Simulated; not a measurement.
# Where Cu_i (6-fold void) puts its levels in the gap of CuRhO2 (R-3m), part 2 of 2

Wanted: the transition levels of a self-interstitial in CuRhO2 (R-3m), from a cell of 24 host atoms with 1 Cu put in.

Place-levels on PBEsol runs: charge-transition levels and formation energies with image-charge correction and potential alignment at the atomic sites; PAW set soft_1.

So far. Step 3 (Levels against the band edges, PBEsol, a 2×2×2 shifted …): Under PBEsol the gap is 0.65 eV, (+1/0) 0.78 (outside the gap), (0/−1) 0.74 (outside the gap) (with band filling) eV.

**5. Placing the levels, PBEsol, accuracy low**

The energy is taken again at a 2×2×2 shifted mesh, on the same structure.

qm1.s0/input.yaml

```yaml
crystal:
  checkpoint: "../qm1.relax.run"
  host: checkpoint
total_charge: -1
basis:
  ecutwfc: 420
  xc_grid: 2
hamiltonian:
  xc: pbesol
  pseudopotentials: { kind: paw, paw: { folder: soft_1 }, xc_functional: pbe }
kpoints:
  mp_grid: { grid: [2, 2, 2], shift: [0.5, 0.5, 0.5] }
scf:
  occupations: { method: fermi_dirac, width: 0.01 }
  max_iter: 100
output:
  forces: true
  eigenvalues: true
  charged_corrections:
    epsilon: [12.56, 12.56, 11.17]
    static_epsilon: [14.32, 14.32, 11.77]
    defect_position: [0.860123, 0.573415, 0.839261]
accuracy: low
checkpoint:
  write: "../qm1.s0.run"
  compress: false
  write_wavefunctions: false
  write_every: 100000
```

Run time: 2.9 s. Hardware: 8 threads of AMD EPYC 9B45 (Zen 5), shared host; peak memory 1.3 GiB.

levels.s0.yaml

```yaml
host:
  run: host.s0.run
  levels_from: { run: edges.s0.run }
states: [qm1.s0.run, q0_M1.s0.run, qp1.s0.run, qm1_M2.s0.run, qp1_M2.s0.run]
geometry_from:
  qm1.s0.run: qm1.relax.run
  q0_M1.s0.run: q0_M1.relax.run
  qp1.s0.run: qp1.relax.run
  qm1_M2.s0.run: qm1_M2.relax.run
  qp1_M2.s0.run: qp1_M2.relax.run
  host.s0.run: host.relax.run
```

Started as:

```bash
dft place-levels levels.s0.yaml -- --threads 8 --pin off --max-ram 15073MiB
```

Numbers of over 12 decimals in the logs are rounded to 6 here.

The program printed:

```text
(+1/0) 0.778 eV above the valence edge, in the conduction band; not on the lower envelope
[...]
edges by pbesol of host.levels_from (edges.s0.run), its mesh sampled to repeats of 30.72 Å (the valence edge +0.022 eV and the conduction edge -0.326 eV from those of the host's own run), gap 0.646 eV; the host is sampled to repeats of 14.67 Å
[... the lines on each state left out ...]
```

Elapsed: 0.2 s, on 8 threads.

Under PBEsol the gap is 0.65 eV, (+1/0) 0.78 (outside the gap), (0/−1) 0.74 (outside the gap) (with band filling) eV.

**6. Levels against the band edges, PBEsol, xc grid 3**

qm1.s1/input.yaml, as its differences from qm1.s0/input.yaml of step 5:

```diff
@@ -6,3 +6,3 @@
   ecutwfc: 420
-  xc_grid: 2
+  xc_grid: 3
 hamiltonian:
@@ -22,5 +22,4 @@
     defect_position: [0.860123, 0.573415, 0.839261]
-accuracy: low
 checkpoint:
-  write: "../qm1.s0.run"
+  write: "../qm1.s1.run"
   compress: false
```

Run time: 3.5 s. Hardware: 8 threads; peak memory 1.4 GiB; 21 s of CPU time.

levels.s1.yaml

```yaml
host:
  run: host.s1.run
  levels_from: { run: edges.s1.run }
states: [qm1.s1.run, q0_M1.s1.run, qp1.s1.run, qm1_M2.s1.run, qp1_M2.s1.run]
geometry_from:
  qm1.s1.run: qm1.relax.run
  q0_M1.s1.run: q0_M1.relax.run
  qp1.s1.run: qp1.relax.run
  qm1_M2.s1.run: qm1_M2.relax.run
  qp1_M2.s1.run: qp1_M2.relax.run
  host.s1.run: host.relax.run
```

Started as:

```bash
dft place-levels levels.s1.yaml -- --threads 8 --pin off --max-ram 15073MiB
```

The program printed:

```text
(+1/0) 0.778 eV above the valence edge, in the conduction band; not on the lower envelope
[...]
[... the lines on each state left out ...]
```

It took 0.17 s on 8 threads.

Under PBEsol the gap is 0.65 eV, (+1/0) 0.78 (outside the gap), (0/−1) 0.74 (outside the gap) (with band filling) eV; the stage before (PBEsol) gave a gap of 0.65 eV and levels within 0.00 eV of these.

**7. place-levels, PBEsol, density cutoff ratio 6**

qm1.s2/input.yaml, as its differences from qm1.s1/input.yaml of step 6:

```diff
@@ -6,3 +6,4 @@
   ecutwfc: 420
-  xc_grid: 3
+  xc_grid: 2
+  ecutrho_ratio: 6
 hamiltonian:
@@ -23,3 +24,3 @@
 checkpoint:
-  write: "../qm1.s1.run"
+  write: "../qm1.s2.run"
   compress: false
```

Elapsed: 6.3 s, on 8 threads; peak memory 1.4 GiB.

levels.s2.yaml

```yaml
host:
  run: host.s2.run
  levels_from: { run: edges.s2.run }
states: [qm1.s2.run, q0_M1.s2.run, qp1.s2.run, qm1_M2.s2.run, qp1_M2.s2.run]
geometry_from:
  qm1.s2.run: qm1.relax.run
  q0_M1.s2.run: q0_M1.relax.run
  qp1.s2.run: qp1.relax.run
  qm1_M2.s2.run: qm1_M2.relax.run
  qp1_M2.s2.run: qp1_M2.relax.run
  host.s2.run: host.relax.run
```

Started as:

```bash
dft place-levels levels.s2.yaml -- --threads 8 --pin off --max-ram 15073MiB
```

The program printed:

```text
(+1/0) 0.778 eV above the valence edge, in the conduction band; not on the lower envelope
[...]
[... the lines on each state left out ...]
```

Elapsed: 0.18 s, on 8 threads.

Under PBEsol the gap is 0.65 eV, (+1/0) 0.78 (outside the gap), (0/−1) 0.74 (outside the gap) (with band filling) eV; the stage before (PBEsol) gave a gap of 0.65 eV and levels within 0.00 eV of these.

**8. Levels against the band edges, PBEsol, density cutoff ratio 9**

qm1.s3/input.yaml, as its differences from qm1.s2/input.yaml of step 7:

```diff
@@ -7,3 +7,3 @@
   xc_grid: 2
-  ecutrho_ratio: 6
+  ecutrho_ratio: 9
 hamiltonian:
@@ -24,3 +24,3 @@
 checkpoint:
-  write: "../qm1.s2.run"
+  write: "../qm1.s3.run"
   compress: false
```

Run time: 3.1 s. Hardware: 8 threads; peak memory 1.5 GiB; 21 s of CPU time.

levels.s3.yaml

```yaml
host:
  run: host.s3.run
states: [qm1.s3.run, q0_M1.s3.run, qp1.s3.run, qm1_M2.s3.run, qp1_M2.s3.run]
geometry_from:
  qm1.s3.run: qm1.relax.run
  q0_M1.s3.run: q0_M1.relax.run
  qp1.s3.run: qp1.relax.run
  qm1_M2.s3.run: qm1_M2.relax.run
  qp1_M2.s3.run: qp1_M2.relax.run
  host.s3.run: host.relax.run
```

Started as:

```bash
dft place-levels levels.s3.yaml -- --threads 8 --pin off --max-ram 15073MiB
```

The program printed:

```text
(+1/0) 0.778 eV above the valence edge, in the conduction band; not on the lower envelope
[...]
edges by pbesol, gap 0.647 eV; the host is sampled to repeats of 14.67 Å
[... the lines on each state left out ...]
```

It took 0.16 s on 8 threads.

Under PBEsol the gap is 0.65 eV, (+1/0) 0.78 (outside the gap), (0/−1) 0.74 (outside the gap) (with band filling) eV; the stage before (PBEsol) gave a gap of 0.65 eV and levels within 0.00 eV of these.

**9. place-levels, PBEsol, SCF threshold 0.01**

qm1.s4/input.yaml, as its differences from qm1.s3/input.yaml of step 8:

```diff
@@ -7,3 +7,2 @@
   xc_grid: 2
-  ecutrho_ratio: 9
 hamiltonian:
@@ -16,2 +15,3 @@
   max_iter: 100
+  convergence: { dr2_threshold: 0.01 }
 output:
@@ -24,3 +24,3 @@
 checkpoint:
-  write: "../qm1.s3.run"
+  write: "../qm1.s4.run"
   compress: false
```

Run time: 2.7 s. Hardware: 8 threads; peak memory 1.3 GiB; 19 s of CPU time.

levels.s4.yaml

```yaml
host:
  run: host.s4.run
  levels_from: { run: edges.s4.run }
states: [qm1.s4.run, q0_M1.s4.run, qp1.s4.run, qm1_M2.s4.run, qp1_M2.s4.run]
geometry_from:
  qm1.s4.run: qm1.relax.run
  q0_M1.s4.run: q0_M1.relax.run
  qp1.s4.run: qp1.relax.run
  qm1_M2.s4.run: qm1_M2.relax.run
  qp1_M2.s4.run: qp1_M2.relax.run
  host.s4.run: host.relax.run
```

Started as:

```bash
dft place-levels levels.s4.yaml -- --threads 8 --pin off --max-ram 15073MiB
```

The program printed:

```text
(+1/0) 0.805 eV above the valence edge, in the conduction band; not on the lower envelope
[...]
[... the lines on each state left out ...]
```

Run time: 0.19 s. Hardware: 8 threads.

Under PBEsol the gap is 0.65 eV, (+1/0) 0.80 (outside the gap), (0/−1) 0.71 (outside the gap) (with band filling) eV; the stage before (PBEsol) gave a gap of 0.65 eV and levels within 0.03 eV of these.

**10. Levels against the band edges, PBEsol, SCF threshold 0.001**

qm1.s5/input.yaml, as its differences from qm1.s4/input.yaml of step 9:

```diff
@@ -15,3 +15,3 @@
   max_iter: 100
-  convergence: { dr2_threshold: 0.01 }
+  convergence: { dr2_threshold: 0.001 }
 output:
@@ -24,3 +24,3 @@
 checkpoint:
-  write: "../qm1.s4.run"
+  write: "../qm1.s5.run"
   compress: false
```

The job ended after 2.6 s (8 threads; peak memory 1.3 GiB; 18 s of CPU time).

levels.s5.yaml

```yaml
host:
  run: host.s5.run
  levels_from: { run: edges.s5.run }
states: [qm1.s5.run, q0_M1.s5.run, qp1.s5.run, qm1_M2.s5.run, qp1_M2.s5.run]
geometry_from:
  qm1.s5.run: qm1.relax.run
  q0_M1.s5.run: q0_M1.relax.run
  qp1.s5.run: qp1.relax.run
  qm1_M2.s5.run: qm1_M2.relax.run
  qp1_M2.s5.run: qp1_M2.relax.run
  host.s5.run: host.relax.run
```

Started as:

```bash
dft place-levels levels.s5.yaml -- --threads 8 --pin off --max-ram 15073MiB
```

The program printed:

```text
(+1/0) 0.786 eV above the valence edge, in the conduction band; not on the lower envelope
[...]
[... the lines on each state left out ...]
```

Elapsed: 0.21 s, on 8 threads.

Under PBEsol the gap is 0.64 eV, (+1/0) 0.79 (outside the gap), (0/−1) 0.72 (outside the gap) (with band filling) eV; the stage before (PBEsol) gave a gap of 0.65 eV and levels within 0.02 eV of these.

**11. Cost and result**

Levels between neighbouring charges, in eV above each run's own valence top:

|  | gap (eV) | (+1/0) | (0/−1) | CPU time a state at this stage (restarts are quicker than cold starts) |
| --- | --- | --- | --- | --- |
| PBEsol, 2×2×2 shifted mesh | 0.65 | 0.78 | 0.74 | 35 s |
| accuracy low | 0.65 | 0.78 | 0.74 | 40 s |
| xc grid 3 | 0.65 | 0.78 | 0.74 | 43 s |
| density cutoff ratio 6 | 0.65 | 0.78 | 0.74 | 42 s |
| density cutoff ratio 9 | 0.65 | 0.78 | 0.74 | 43 s |
| SCF threshold 0.01 eV | 0.65 | 0.80 | 0.71 | 32 s |
| SCF threshold 0.001 eV | 0.64 | 0.79 | 0.72 | 32 s |

Cost of the single points in the series (mean over the states), on AMD EPYC 9B45 (Zen 5), shared host:

| setting | threads | wall time | peak memory (GiB) | SCF cycles | plane waves |
| --- | --- | --- | --- | --- | --- |
| accuracy low | 8 | 6.3 s | 2.2 | 19 | 5395 |
| xc grid 3 | 8 | 9.5 s | 2.2 | 19 | 5395 |
| density cutoff ratio 6 | 8 | 7 s | 2.3 | 19 | 5395 |
| density cutoff ratio 9 | 8 | 6 s | 2.5 | 19 | 5395 |
| SCF threshold 0.01 eV | 8 | 4.5 s | 2.2 | 12 | 5395 |
| SCF threshold 0.001 eV | 8 | 4.5 s | 2.2 | 13 | 5395 |

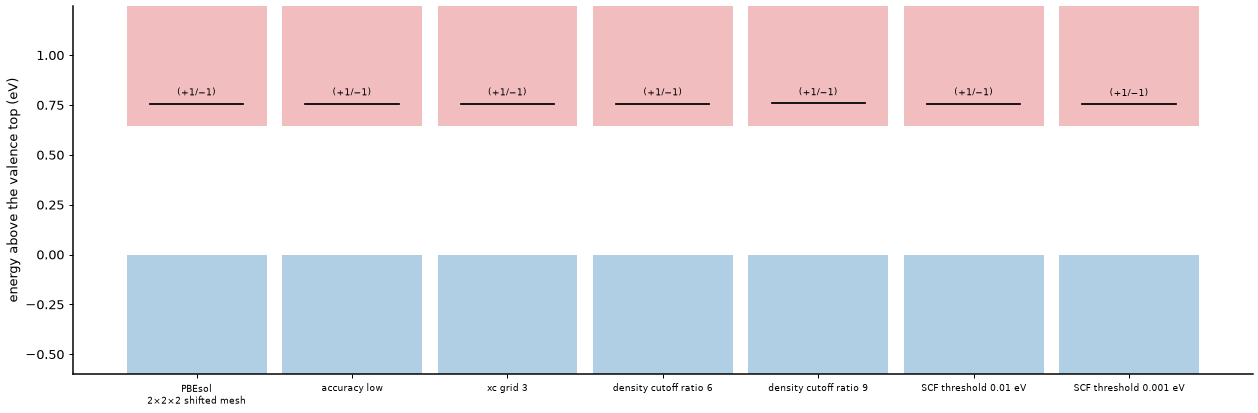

Levels between stable charges at each rung, each against its own band edges (shaded).

**12. Summary of results**

```json
{
  "gap of the host": "0.65 eV (PBEsol)",
  "level (plus 1/0)": "0.78 eV above the valence top, past the conduction bottom, not a change between lowest states",
  "level (0/minus 1)": "0.74 eV above the valence top, past the conduction bottom, not a change between lowest states (1.06 eV above the valence top without the band-filling term)",
  "lowest of the charges placed, just above the valence top (0.02 eV)": "+1",
  "lowest of the charges placed, just below the conduction bottom (0.02 eV)": "+1",
  "lowest formation energy at mid-gap of the charges run, elemental references": "2.44 eV"
}
```

In words: Of the charges placed (−1, 0 and +1), +1 is the lowest from 0.02 eV above the valence top to 0.02 eV below the conduction bottom, a gap of 0.65 eV. (+1/0) lies 0.13 eV from a band edge, less than the doubt on such levels. Charges above +1 were not placed, so these runs say nothing of levels that involve them. States placed: +1 at 0 μB and 2 μB; 0 at 1 μB; −1 at 0 μB and 2 μB. Other spin states or structures, where not listed, weren't placed. The program finds carriers beyond a band edge of the host and adds a band-filling term at charge −1 (-0.32 eV); steps to such a charge show no bound level, and a defect level inside a band would be read the same way. Against the last setting (SCF threshold 0.001 eV) the levels differ by up to 0.01 eV at accuracy low, 0.01 eV at xc grid 3, 0.01 eV at density cutoff ratio 6, 0.02 eV at density cutoff ratio 9, 0.02 eV at SCF threshold 0.01 eV; coarse members of the series are not the defect's levels. At charge −1, 0 and +1 the atom put in ends up to 1.1 Å from its starting place, so the name tells the start alone and the levels can join different sites. Going from one point at (¼, ¼, ¼) to a 2×2×2 shifted mesh moves the levels that carry no band-filling term by up to 0.17 eV and formation energies against the elements by up to 0.22 eV; band-filling terms, which differ between samplings, are in these energies. The program doubts the alignment of potentials for at least one state, a sign that the cell is small. Limits: the images are only 5.9 Å apart; PBEsol makes the gap too small and tends to spread out bound carriers; where a gas molecule sets a chemical potential or the host's formation energy, its binding is uncorrected; spin–orbit coupling, which can matter with heavy atoms, is left out; force components of up to 0.21 eV/Å remain in a run at the final settings.

[Logs are printed without paths, hosts, clocks, repeated set-up lines and the standing remarks that a program may print on its own settings, such as how far it seeks lower states.]

[Hosts, paths, dates, database ids (printed as entryN), source tags and the programs' standing remarks are cut or masked in the printed files.]

[Where a table of states has a column of steps, it counts the stored structures, which are thinned; the runs took as many ionic steps or more.]

[A defect's name tells the site on which it was built; relaxed atoms can leave that site.]

[For some hosts the program warned that the k-mesh of the response run may be too coarse for force constants and the static dielectric constant; such warnings are not shown here.]
